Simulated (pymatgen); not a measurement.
# X-ray and neutron powder patterns of BAsO₄

BAsO₄, tetragonal, space group I4̄ (No. 82), with a = 4.458 Å and c = 6.796 Å. The two patterns below are simulations from the same structure, for Co Kα₁ radiation (1.7890 Å) and neutrons of 1.5402 Å (without magnetic scattering). The axis d doesn’t depend on the wavelength, so lines of the same planes stand at the same place.

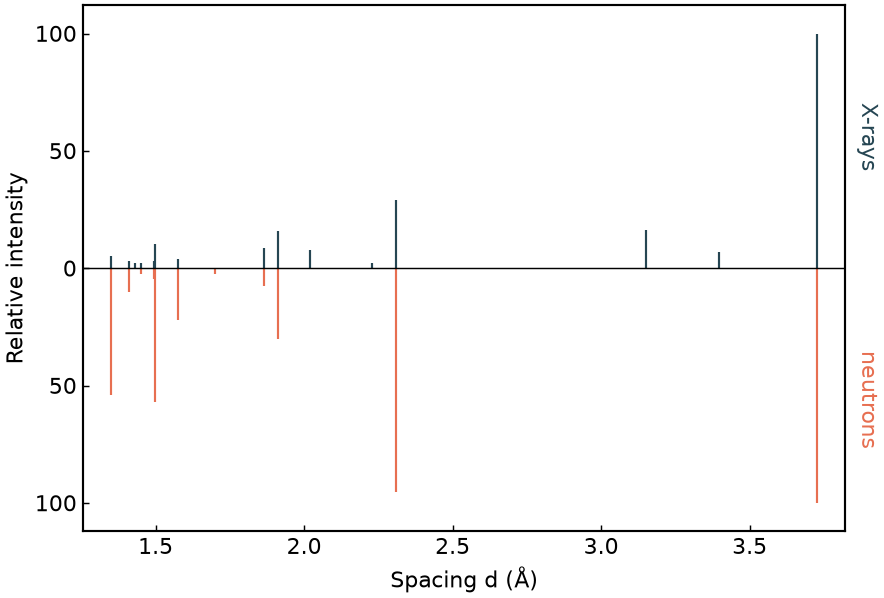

(101), at d = 3.728 Å, is the strongest line with both in the range shown. (112) goes from 29 % with X-rays to 95 % with neutrons. X-rays scatter from electrons, so As with 33 of them outweighs B with 5, and the atoms' scattering falls off towards small d. Neutrons scatter from nuclei, without such a fall-off, and with scattering lengths that have nothing to do with the number of electrons: 6.6 fm for As, 5.8 fm for O and 5.3 fm for B. The X-ray pattern was computed with B factors of 1.4 to 2.1 Å², the neutron pattern with the atoms at rest. Both patterns are scaled to their strongest line in the range shown; lines under about 2 % are missing.

Run times and hardware (pymatgen, BAsO4), all on 1 thread of Arm Neoverse V1, shared host:

| run | wall time |
| --- | --- |
| X-ray powder pattern | 1.5 s |
| neutron powder pattern | 1.5 s |
